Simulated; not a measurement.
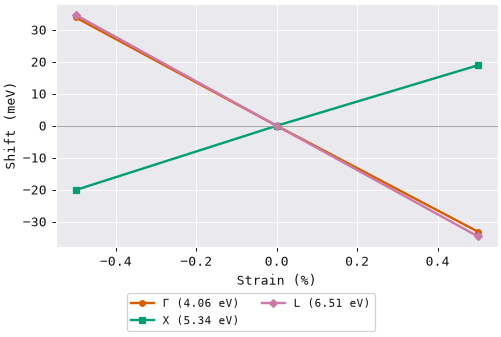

Shifts of the lowest conduction level at the points named, against the centre of the valence top at Γ (unstrained energies in the legend).

System: rocksalt RbBr, space group Fm-3m (No. 225), 2 atoms in the primitive cell, in a cell relaxed beforehand; cubic a = 6.850 Å. Here all lengths are changed by ±0.5 %, and the atoms are carried along without relaxing. Method: PBEsol, built-in PAW set, spin-orbit coupling, no magnetisation, 6×6×6 k mesh, 420 eV cutoff.

**How fast does each conduction level move?**

For each 1 % of strain: −67 meV at Γ, +39 meV at X and −69 meV at L. Over dlnV = 3 % that gives deformation potentials of −2.2 eV at Γ, +1.3 eV at X and −2.3 eV at L, against the valence top.

The PAW data sets were made with another functional. LDA, GGA and most meta-GGA functionals understate gaps.

Timing: 3 timed runs behind this (inputs of 2 atoms) needed 8.2 to 8.7 s of wall time each, on one thread of Arm Neoverse V2. The hosts were shared with other jobs. The program was a development build.
